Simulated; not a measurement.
# H_F (0) in a 54-atom cell of KF (Fm-3m), part 2 of 2

One charge state (0) of a hydrogen on a lattice site in KF (Fm-3m), run in a cell of 54 host atoms with 1 F taken out and 1 H put in.

Plane-wave PAW DFT, PBEsol; relaxation and single points of a defect supercell.

So far: The structure; Geometry, PBEsol.

## 3. Single point

Level of this step: plane-wave PAW DFT, PBEsol; single point of a neutral defect supercell on the structure relaxed with PBEsol; PAW set soft_1.

The relaxed structure is kept and the sampling changed to a 2×2×2 shifted mesh. This run also reports how far each state near the gap is spread.

The sampling is now a 2×2×2 shifted mesh.

File q0.point/input.yaml:

```yaml
crystal:
  checkpoint: "../q0.relax.run"
  host: checkpoint
basis:
  ecutwfc: 420
  xc_grid: 2
hamiltonian:
  xc: pbesol
  pseudopotentials: { kind: paw, paw: { folder: soft_1 }, xc_functional: pbe }
kpoints:
  mp_grid: { grid: [2, 2, 2], shift: [0.5, 0.5, 0.5] }
scf:
  occupations: { method: fermi_dirac, width: 0.01 }
  max_iter: 100
output:
  forces: true
  eigenvalues: true
  charged_corrections:
    epsilon: 2.02
    static_epsilon: 6.21
    defect_position: [0.5, 0.5, 0.5]
  eigenstates: { localisation: true }
  populations: true
  band_densities: [{ bands: [v1, v1] }, { bands: [c1, c1] }]
  write_density: true
  write_potential: true
  volumetric_format: npy
checkpoint:
  read: "../q0.relax.run"
  write: "../q0.point.run"
  compress: false
  write_wavefunctions: false
  write_every: 100000
```

On the command line:

```
> dft run input.yaml --threads 4 --pin off --max-ram 7536MiB --backend cpu --events-out ev --progress --plain --runs-dir out
```

Numbers of over 12 decimals in the logs are rounded to 6 here.

Output:

```text
[...]
crystal.checkpoint: the structure is that of <dir>, a `relax` run, at its step 4: its result, under pbesol at a charge of 0 e; 54 atoms read, 0 with a starting moment; crystal.structure_sha256 for this input is
[...]
Crystal: 54 atoms, lattice volume = 1009.949 Å³
Basis set: ecut = 420 eV, 19795 PW (Γ), exchange–correlation on 160×160×160 points (8 copies of the dense FFT grid, shifted against one another)
Bands: 267, of which v1, the nominal top of the filled ones, is band 213 counted from 1 (212 counted from 0)
Symmetry: 1 space group operations
[...]
k-points: 4 of 8 (time reversal used)
[...]
SCF iter   5: F=-61828.926775 eV  HF=-61828.926775 eV  |F-HF|=4.11e-9  |Δ(HF+E_count)|=   4.15e-9  Δρ=7.33e-7  dr2=5.68e-9  ethr=2.35e-11  ⟨swp⟩=15.5  Hψ=7486  notcnv=0
SCF 1 converged in 5 iterations: F = -61828.926775 eV  dr2 = 5.68e-9
[...]
SCF converged after 5 iterations
Free energy (F): -61828.926775 eV
[...]
Internal energy: -61828.926775 eV  (E = F + TS)
E sigma→0 (E₀):  -61828.926775 eV
Fermi energy:    5.847036 eV
[...]
--- Forces (eV/Å), atoms counted from 1 ---
  atom   1  K      0.00613204     0.00405402     0.00561775
  atom   2  F     -0.00142664    -0.00075329    -0.00649667
  [... 13 atoms left out ...]
  atom  16  F      0.00367915    -0.00101473    -0.00603615
  [... 7 atoms left out ...]
  atom  24  F      0.00148429     0.00599243    -0.00428619
  [... 3 atoms left out ...]
  atom  28  H      0.00920020    -0.00271349    -0.00187123
  atom  29  K     -0.00122913    -0.00390168     0.00941973
  atom  30  F      0.00401107     0.00702834     0.00453286
  [... 2 atoms left out ...]
  atom  33  K     -0.00701101    -0.00264616    -0.00386566
  [... 1 atom left out ...]
  atom  35  K     -0.01231523     0.00225016     0.00496881
  [... 9 atoms left out ...]
  atom  45  K     -0.00402165     0.00452766     0.00051430
  [... 1 atom left out ...]
  atom  47  K     -0.00033045    -0.00363790     0.00537478
  [... 3 atoms left out ...]
  atom  51  K      0.00749044    -0.00684901    -0.00227175
  [... 3 atoms left out ...]
  max |Σ_I F_I| component: 1.41e-6 eV/Å
--- Band table (eV) ---
[...]
[... further k-points left out ...]
--- Löwdin populations: 54 sites ---
  site symbol       q [e]
     0      K      8.1435
     1      F      7.7737
  [... 13 atoms left out ...]
    15      F      7.7742
  [... 7 atoms left out ...]
    23      F      7.7742
  [... 3 atoms left out ...]
    27      H      1.5813
    28      K      8.1795
    29      F      7.7742
  [... 2 atoms left out ...]
    32      K      8.1798
  [... 1 atom left out ...]
    34      K      8.1794
  [... 9 atoms left out ...]
    44      K      8.1800
  [... 1 atom left out ...]
    46      K      8.1797
  [... 3 atoms left out ...]
    50      K      8.1797
  [... 3 atoms left out ...]
  spilling = 0.005181 (of n_electrons = 426.000000)
--- Band densities, each state counted as filled ---
  window                                       electrons  max residual (eV)  cut levels
  bands: [v1, v1]                               2.000000             2.7e-9           0
  bands: [c1, c1]                               2.000000             1.6e-4           0
```

It took 67 s on 4 threads of Intel Xeon Platinum 8259CL at 2.50GHz (Skylake/Cascade Lake), shared host; peak memory 4.7 GiB.

Under PBEsol at a 2×2×2 shifted mesh the largest force component on this structure is 0.01 eV/Å.

From eigenstates.tsv, first k-point; energies on the run's zero. The participation number counts the atoms that a state is spread over, of 54; bands count from 0.

```tsv
spin	band	energy (eV)	occupation	participation	largest share on	share
both	207	1.349	2.00	20.5	F20	0.08
both	208	1.349	2.00	21.5	F8	0.07
both	209	1.350	2.00	18.6	F4	0.09
both	210	1.389	2.00	23.4	F4	0.06
both	211	1.389	2.00	23.4	F4	0.06
both	212	3.784	2.00	1.5	H28	0.81
both	213	7.891	0.00	53.2	F52	0.02
both	214	9.066	0.00	49.5	H28	0.05
both	215	9.408	0.00	21.1	H28	0.14
both	216	9.412	0.00	21.2	H28	0.14
both	217	9.708	0.00	35.7	H28	0.09
```

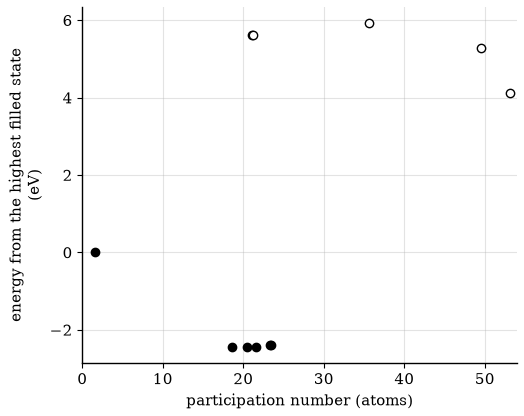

States next to the filling edge at the first k-point: energy against spread. Filled marks are occupied, open marks empty.

Under PBEsol at the first k-point of a 2×2×2 shifted mesh, the highest filled state is spread over 2 of 54 atoms, and the lowest empty one, 4.11 eV above it, is spread over 53 of 54 atoms.

Valence electrons by atom (Löwdin), nearest atoms first, with the excess over far atoms of the same element, which can also hold differences between inequivalent host sites (the log counts sites from 0):

```tsv
atom	distance from the centre (Å)	electrons	excess
H28	0.01	1.581	-
K33	2.69	8.180	0.036
K35	2.70	8.179	0.036
K45	2.70	8.180	0.037
K29	2.70	8.179	0.036
K51	2.70	8.180	0.036
K47	2.70	8.180	0.036
F30	3.75	7.774	0.000
```

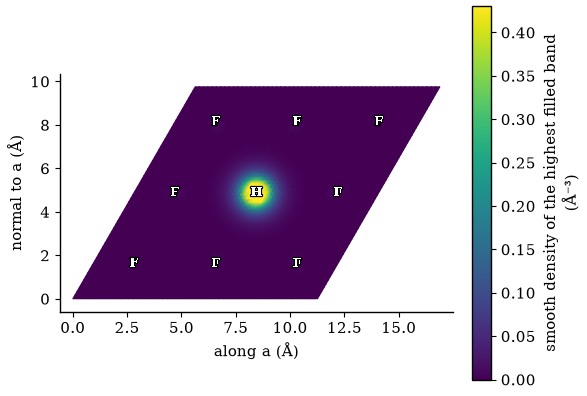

Smooth density of the highest filled band in the ac plane at fractional y = 0.500, through the centre, with atoms of F and H within 0.45 Å of it.

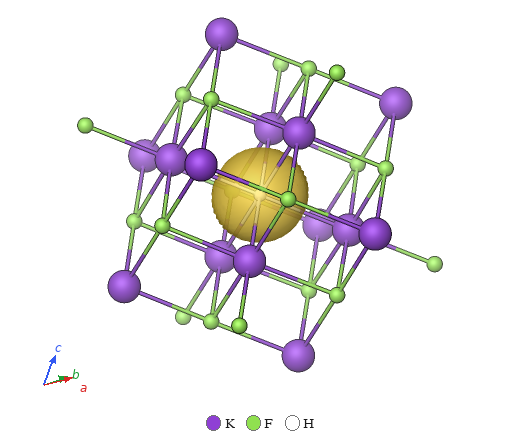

Surface of smooth density of the highest filled band = 0.042 Å⁻³, which holds about 70 % of the integral of its size. Atoms within 5.5 Å of the centre are drawn.

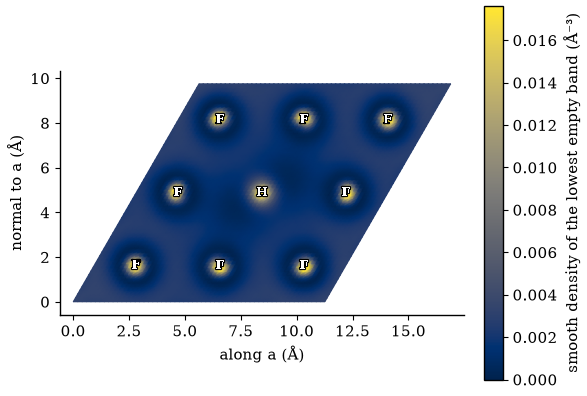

Smooth density of the lowest empty band in the ac plane at fractional y = 0.500, through the centre, with atoms of F and H within 0.45 Å of it.

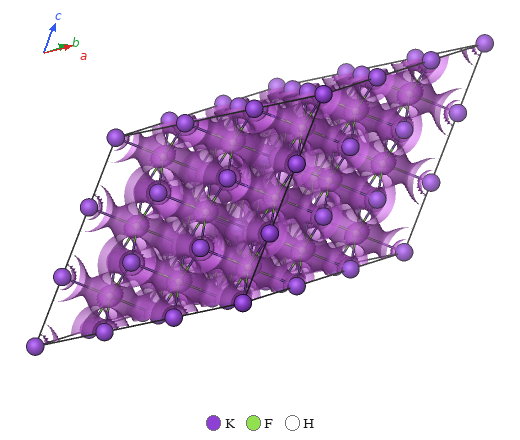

Surface of smooth density of the lowest empty band = 0.002 Å⁻³, which holds about 70 % of the integral of its size. Bonds to atoms that aren't drawn are left out.

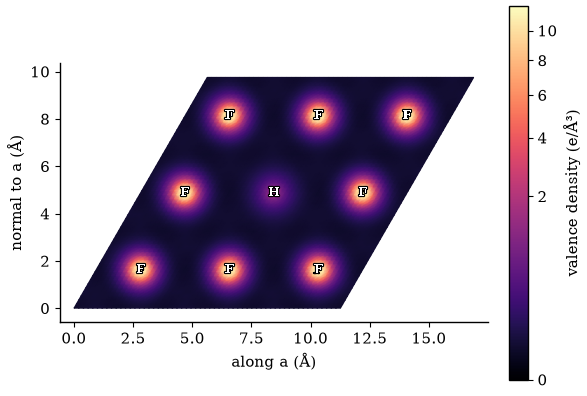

Valence density in the ac plane at fractional y = 0.500, through the centre, with atoms of F and H within 0.45 Å of it. It is the smooth field of the valence electrons, not physical close to the nuclei. The colour scale is stretched toward low values.

From the caveats of place-levels on the PBEsol run of this state at a 2×2×2 shifted mesh, each cut to its opening words:

- charge 0: its alignment with the host at atomic sites is doubtful: the cell is too small to show whether the defect's potential has decayed: take a larger one

## 4. Results

```
charge                                                                 : 0
total moment                                                           : none, the run has no spin polarisation
energy gained in the first finished relaxation of this state as set up : 0.20 eV, from the randomly displaced start
largest displacement from the ideal sites                              : 0.05 Å
neighbours of H28                                                      : K 2.69, K 2.70, K 2.70, K 2.70, K 2.70, K 2.70 Å
move of H28 off its site                                               : 0.01 Å
highest filled state at the first k-point                              : spread over 2 of 54 atoms
lowest empty state at the first k-point                                : 4.11 eV above it, spread over 53 of 54 atoms
```

What this shows: At charge 0 the cell relaxes by 0.20 eV from its start (a figure that depends in part on that start) in its first finished relaxation; after the last one (PBEsol) atoms stand up to 0.05 Å from the ideal sites; at the first k-point the highest filled state is spread over 2 of 54 atoms and the lowest empty one lies 4.11 eV above it. place-levels (PBEsol) holds charge 0 at 0 μB, and puts (+1/0) at 1.30 eV and (0/−1) at 6.22 eV (with band filling) above the valence top, with a gap of 6.15 eV. The energy fell by 0.200 eV from the randomly displaced start; against the sites as typed, K29 ends farthest off, by 0.05 Å, once the mean shift is taken out. Keep in mind: PBEsol makes the gap too small and tends to spread out bound carriers.

[Logs are printed without paths, hosts, clocks, repeated set-up lines and the standing remarks that a program may print on its own settings, such as how far it seeks lower states.]

[Hosts, paths, dates, database ids (printed as entryN), source tags and the programs' standing remarks are cut or masked in the printed files.]

[A defect's name tells the site on which it was built; relaxed atoms can leave that site.]

[For some hosts the program warned that the k-mesh of the response run may be too coarse for force constants and the static dielectric constant; such warnings are not shown here.]
